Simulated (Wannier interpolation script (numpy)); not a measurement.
# Fe: anomalous Hall effect against filling

Fe (space group Im3̄m, No. 229), with a = 2.886 Å. The ferromagnetic state has a spin moment of 2.36 μB an atom. PBE with spin–orbit coupling in Quantum ESPRESSO, Wannier interpolation from 7 × 7 × 7 to 154 × 154 × 154 k-points, with Fermi occupations at 300 K. Moments lie along a body diagonal of the cube. The conductivity is counted along the magnetisation, which points against the majority spins.

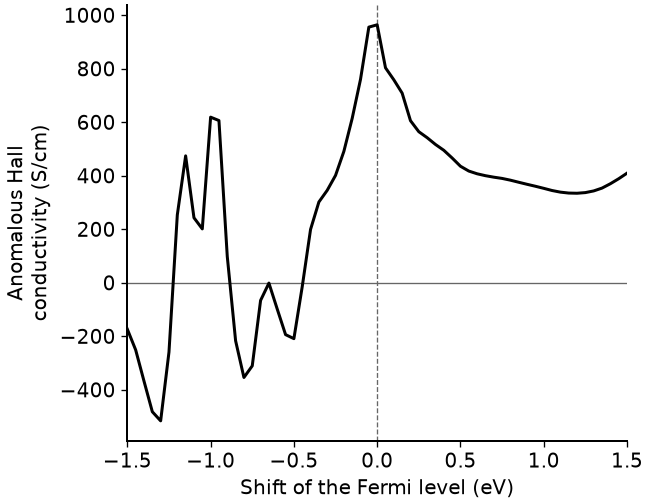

## Read from the plot

1. How large is the anomalous Hall conductivity at the Fermi level?
2. Does the sign change within the plot, and where?
3. Would a small change of filling matter?

## Answers

1. 964 S/cm.
2. Yes, at about −1.20, −0.90 and −0.45 eV.
3. Somewhat: within ±0.1 eV the value runs from 758 to 964 S/cm.

Other potentials or Wannier functions can move such values by a tenth or more. Small kinks in the curve can come from the finite mesh. About 1030 S/cm is measured for bulk iron, as quoted by X. Wang and co-workers, arXiv:0708.0858 (2007), who compute 753 S/cm with moments along a cube edge. The value here has the right sign and lies within a fifth of the measured one. The bands are held fixed while the Fermi level moves. Only the intrinsic part is computed, which comes from the bands of the perfect crystal; scattering at impurities adds to it in experiment.

Wall times in the study that this comes from, which may hold more runs than are used here (PBE, spin-orbit, Fe, 1 atom, cutoff 1047.6 eV), on shared hosts:

| program | run | k-mesh | hardware | wall time |
| --- | --- | --- | --- | --- |
| Quantum ESPRESSO's pw.x | SCF | 10×10×10 | 4 MPI ranks of Intel Xeon Platinum 8488C (Sapphire Rapids) | 38 s |
| Quantum ESPRESSO's pw.x | states at fixed density | 7×7×7 | 4 MPI ranks of Intel Xeon Platinum 8488C (Sapphire Rapids) | 82 s |
| Wannier interpolation script | sums over meshes up to 154×154×154 | 7×7×7 | 4 threads of Intel Xeon Platinum 8488C (Sapphire Rapids) | 2.2 min |

Each time is that of one step. Some steps read the files of earlier runs, which need not all be listed here.
